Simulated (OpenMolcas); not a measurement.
**Nb³⁺ among point charges: CASSCF levels and susceptibility**

Aim: the splitting of the states of Nb³⁺ in the field of 6 point charges, its lowest levels with spin-orbit coupling and its magnetic susceptibility.

The numbers are computed with OpenMolcas 26.06 (state-averaged CASSCF, spin-orbit coupling by RASSI with atomic mean-field integrals), except any that are marked as measured or tabulated.

1 further run of the same task is left out (it didn't finish).

## Step 1: The system

* Species: Nb³⁺ (niobium, Z = 41, 38 electrons)
* Basis: ANO-RCC-VDZP [6s5p3d1f], 43 functions
* Scalar Hamiltonian: DKH2, point nucleus
* Inactive shells: 1s 2s 2p 3s 3p 3d 4s 4p
* Active space: 2 electrons in 5 orbitals (4d)
* Some configurations of this space: 4d²
* Orbitals: optimised for each spin and parity, averaged over all roots

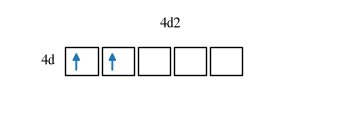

The shells outside the core, filled by Hund's rule for the drawing.

The ion sits among 6 point charges of -1.7 e arranged as an octahedron (Oh), 1.85 Å from the ion. The active orbitals were held to one l.

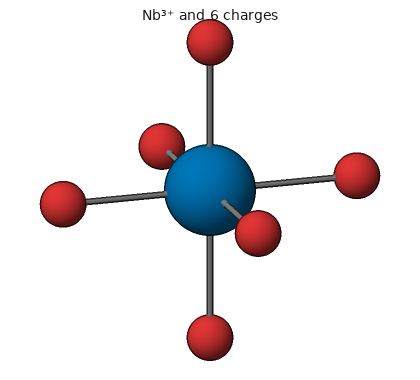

The ion and the point charges (red).

Each step is its own input file, run in one work folder so that later steps find the files of earlier ones. Labels, J, g values, rates, χT and fits are worked out afterwards by a script from the matrices that RASSI stores. The input lists half of the charges; inversion (Group=XYZ) makes the rest.

## Step 2: GATEWAY and SEWARD: basis and integrals

a.inp reads:

```
&GATEWAY
Coord
1

Nb 0.0 0.0 0.0
Basis=ANO-RCC-VDZP
Group=XYZ
NoMove
AngMom=0.0 0.0 0.0
AMFI
XField
3 Angstrom 0
1.850000 0.000000 0.000000 -1.700000
0.000000 1.850000 0.000000 -1.700000
0.000000 0.000000 1.850000 -1.700000
&SEWARD
```

Launch:

```sh
$ OMP_NUM_THREADS=1 MOLCAS_MEM=1689 MOLCAS_PROJECT=a pymolcas a.inp > a.log
```

Standard output:

```text
Basis set label: NB.ANO-RCC...6S5P3D1F.

      Electronic valence basis set:
      ------------------
      Associated Effective Charge  41.000000 au
      Associated Actual Charge     41.000000 au
      Nuclear Model: Point charge

      Shell  nPrim  nBasis  Cartesian Spherical Contaminant
         s      21       6        X
         p      18       5        X
         d      13       3                 X
         f       6       1                 X
                  Relativistic Douglas-Kroll-Hess integrals:
                    - DKH order of Hamiltonian: 2
                    - DKH order of Properties : 0
                  Atomic mean-field integrals
```

## Step 3: CASSCF: triplets of even parity, 10 roots

a.inp reads:

```
&RASSCF
FileOrb=start.orb
Symmetry=1
Spin=3
nActEl=2 0 0
Inactive=9 9
Ras2=5 0
CIRoot=10 10 1
SDav=10
CIMx=300
Iter=120 100
PrWF=0.3
OrbListing=Nothing
MaxOrb=0
SupSym
1
15 4 5 6 7 8 10 11 12 13 14 17 18 19 20 21
0
>>> COPY $Project.JobIph JOB001
```

Launch:

```sh
$ OMP_NUM_THREADS=1 MOLCAS_MEM=1689 MOLCAS_PROJECT=a pymolcas a.inp > a.log
```

start.orb holds the contracted functions of the basis, ordered by shell, or the orbitals of the step before.

Standard output, cut to the lines that bear on the results:

```text
[...]
      Number of active orbitals                  5
[...]
      Spin quantum number                      1.0
[...]
      Active orbitals                            5   0
[...]
      Number of CSFs                            10
      Number of root(s) required                10
[...]
      Convergence after  9 iterations
[...]
      Natural orbitals and occupation numbers for root  1
      sym 1:   0.987352   0.987352  -0.000000   0.012648   0.012648
      Natural orbitals and occupation numbers for root  2
      sym 1:   0.987352   0.987352   0.012648   0.012648  -0.000000
      Natural orbitals and occupation numbers for root  3
      sym 1:   0.015297   0.984703   0.015297   0.984703   0.000000
::    RASSCF root number  1 Total energy:  -3824.07979463
::    RASSCF root number  2 Total energy:  -3824.07979463
::    RASSCF root number  3 Total energy:  -3824.07979463
[...]
::    RASSCF root number  7 Total energy:  -3823.94098185
::    RASSCF root number  8 Total energy:  -3823.94098185
::    RASSCF root number  9 Total energy:  -3823.94098185
::    RASSCF root number 10 Total energy:  -3823.85979492
```

## Step 4: CASSCF: singlets of even parity, 15 roots

a.inp reads:

```
&RASSCF
FileOrb=start.orb
Symmetry=1
Spin=1
nActEl=2 0 0
Inactive=9 9
Ras2=5 0
CIRoot=15 15 1
SDav=15
CIMx=300
Iter=120 100
PrWF=0.3
OrbListing=Nothing
MaxOrb=0
SupSym
1
15 4 5 6 7 8 10 11 12 13 14 17 18 19 20 21
0
>>> COPY $Project.JobIph JOB002
```

Standard output, cut to the lines that bear on the results:

```text
[...]
      Number of active orbitals                  5
[...]
      Spin quantum number                      0.0
[...]
      Active orbitals                            5   0
[...]
      Number of CSFs                            15
      Number of root(s) required                15
[...]
      Convergence after  7 iterations
[...]
      Natural orbitals and occupation numbers for root  1
      sym 1:   0.975037   1.011215   0.008381   0.005368   0.000000
      Natural orbitals and occupation numbers for root  2
      sym 1:   1.180934   0.058893   0.000003   0.759503   0.000667
      Natural orbitals and occupation numbers for root  3
      sym 1:   0.016563   0.918908   0.000000   1.061323   0.003206
::    RASSCF root number  1 Total energy:  -3824.04018487
::    RASSCF root number  2 Total energy:  -3824.04018487
::    RASSCF root number  3 Total energy:  -3824.04018487
[...]
::    RASSCF root number 12 Total energy:  -3823.92032569
::    RASSCF root number 13 Total energy:  -3823.80165692
::    RASSCF root number 14 Total energy:  -3823.80165692
::    RASSCF root number 15 Total energy:  -3823.73692738
```

## Step 5: RASSI: spin-orbit coupling between the states

a.inp reads:

```
&RASSI
NrOfJobIphs=2 10 15
1 2 3 4 5 6 7 8 9 10
1 2 3 4 5 6 7 8 9 10 11 12 13 14 15
IphNames
JOB001
JOB002
EJob
SpinOrbit
DIPRint=1.0
SOCoupling=1000.0
Subsets=2
Property=9
'ANGMOM' 1 'ANGMOM' 2 'ANGMOM' 3 'MLTPL  1' 1 'MLTPL  1' 2 'MLTPL  1' 3
'AMFI' 1 'AMFI' 2 'AMFI' 3
SOProperty=3
'ANGMOM' 1 'ANGMOM' 2 'ANGMOM' 3
```

Launch:

```sh
$ OMP_NUM_THREADS=1 MOLCAS_MEM=1689 MOLCAS_PROJECT=a pymolcas a.inp > a.log
```

Standard output, cut to the lines that bear on the results:

```text
SPIN-FREE ENERGIES:
  (Shifted by EMIN (a.u.) =      -3824.0797946313)
 SF State       Relative EMIN(au)   Rel lowest level(eV)    D:o, cm**(-1)      L_eff
     1             0.0000000000        0.0000000000              0.0000         2.7
     2             0.0000000000        0.0000000000              0.0000         2.7
     3             0.0000000000        0.0000000000              0.0000         2.7
    11             0.0396097606        1.0778364938           8693.3376         3.0
    12             0.0396097613        1.0778365147           8693.3378         3.0
    13             0.0396097613        1.0778365147           8693.3378         3.0
    14             0.0400362893        1.0894429330           8786.9498         3.1
    15             0.0400362905        1.0894429652           8786.9501         3.1
    16             0.0882918342        2.4025432029          19377.8178         2.8
     4             0.1000784479        2.7232733006          21964.6805         2.9
[...]
Eigenvalues of complex Hamiltonian:
   -----------------------------------
  (Shifted by EMIN (a.u.) =      -3824.0797946313)
 SO State       Relative EMIN(au)   Rel lowest level(eV)    D:o, cm**(-1)     J-value
     1            -0.0015032625        0.0000000000              0.0000         2.1
     2            -0.0015032625        0.0000000002              0.0000         1.9
     3            -0.0014229058        0.0021866174             17.6363         2.1
     4            -0.0014229058        0.0021866174             17.6363         2.1
     5            -0.0014229058        0.0021866175             17.6363         2.0
     6             0.0011805703        0.0730308108            589.0332         2.9
     7             0.0011805703        0.0730308108            589.0332         2.9
     8             0.0011805703        0.0730308108            589.0332         2.0
     9             0.0024273640        0.1069577969            862.6728         2.9
    10             0.0394640879        1.1147783949           8991.2941         2.4
    11             0.0394640887        1.1147784159           8991.2943         2.4
[...]
```

These steps: 5.8 s of run time, 1 thread of Arm Neoverse V1, shared host.

Spin-free states, with their symmetry labels:

```tsv
state	degeneracy	E (cm-1)	free-ion L (%)
3T1	3	0	F (88)
1T2	3	8693	D (51)
1E	2	8787	G (55)
1A1	1	19378	G (57)
3T2	3	21965	F (100)
3T1	3	30466	P (88)
1T2	3	32465	G (51)
1T1	3	34999	G (100)
3A2	1	48284	F (100)
1E	2	61044	D (55)
1A1	1	75251	S (57)
```

With spin-orbit coupling:

```
E (cm-1)  Degeneracy  Label  2S+1
     0.0           2      E     3
    17.6           3     T2     3
   589.0           3     T1     3
   862.7           1     A1     3
    8991           3     T2     1
    9108           2      E     1
   19682           1     A1     1
   22081           1     A2     3
   22207           3     T2     3
   22406           3     T1     3
   22418           2      E     3
   30477           1     A1     3
   30627           3     T1     3
   30930           3     T2     3
   30986           2      E     3
   32838           3     T2     1
   35341           3     T1     1
   48656           3     T2     3
   61399           2      E     1
   75606           1     A1     1
```

Powder χT (cm³ K/mol): 0.02 at 2 K, 0.04 at 5 K, 0.08 at 10 K, 0.12 at 20 K, 0.17 at 50 K, 0.25 at 100 K, 0.33 at 150 K, 0.41 at 200 K, 0.48 at 250 K, 0.55 at 300 K.

A ligand-field fit to the states below 45000 cm-1 gives 10Dq = 23876 cm-1, B = 652 cm-1 and C = 2326 cm-1 (C/B = 3.57), with a deviation of 224 cm-1.

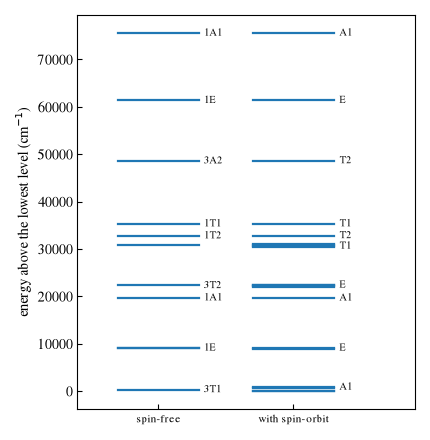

The states in the field without (left) and with (right) spin-orbit coupling.

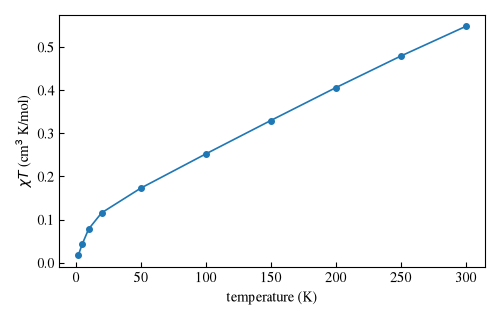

χT against temperature.

Orbitals of the lowest block (energies include the constant potential of the surroundings):

```tsv
shell	space	energy (hartree)	mean occupation	⟨r²⟩ (bohr²)
1s	inactive	-699.5630	2.000	0.00172
2s	inactive	-99.1449	2.000	0.0292
2p	inactive	-88.1608	6.000	0.0231
3s	inactive	-16.3215	2.000	0.222
3p	inactive	-12.6211	6.000	0.228
3d	inactive	-6.5518	10.000	0.224
4s	inactive	-0.9446	2.000	1.51
4p	inactive	0.1555	6.000	1.85
4d	RAS2		2.000	4.69
```

## Step 6: What came out

| quantity | value |
| --- | --- |
| method | CASSCF |
| spin-free ground state | 3T1, 3-fold in its orbital part |
| first state of the same spin within the active space | 3T2 at 22000 cm⁻¹ |
| lowest level | 2-fold E, g = 0.00, 0.00, 0.00 |
| next level | 17.6 cm⁻¹ |
| χT at 300 K | 0.55 cm³ K/mol |
| effective moment at 300 K | 2.09 μB |

**Reading.** The spin-free ground state (3T1) comes to 88 % from free-ion F terms and keeps the highest spin of the shell. χT at 300 K is 0.55, against 1.00 cm³ K/mol for the spin alone, so spin-orbit coupling lowers it. A ligand-field fit to the states below 45000 cm-1 gives 10Dq = 23876 cm-1, B = 652 cm-1 and C = 2326 cm-1 (C/B = 3.57), with a deviation of 224 cm-1. The field of point charges can differ much from that of real complexes. This is an electrostatic model: the charges have no orbitals.
